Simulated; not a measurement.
# Br₂: crystal structure

Br₂, orthorhombic, space group Cmce (No. 64); a = 6.934 Å, b = 4.145 Å and c = 8.572 Å. This is the relaxed structure, by PBE with D4 dispersion.

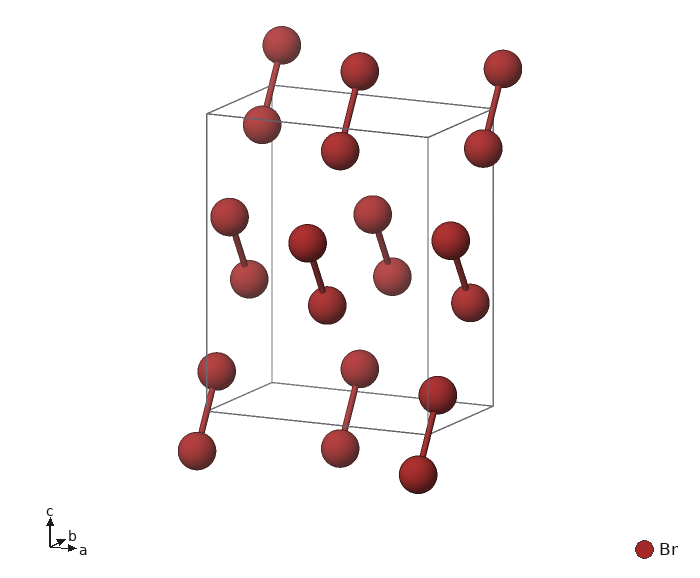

Thin lines mark the conventional cell. Atoms beyond the cell are drawn where they complete the neighbours of those inside.

Each Br has one Br neighbour, 2.40 Å away. The bonds drawn end within small groups of atoms, which aren't bound to one another.

The conventional cell holds 8 formula units in 246.4 Å³, which makes a density of 4.31 g/cm³.

Run time: 29 s on 4 threads of Arm Neoverse N1, shared host (cell relaxation, PBE+D4, Br, 4 atoms, k-mesh 6×6×4, cutoff 420 eV).
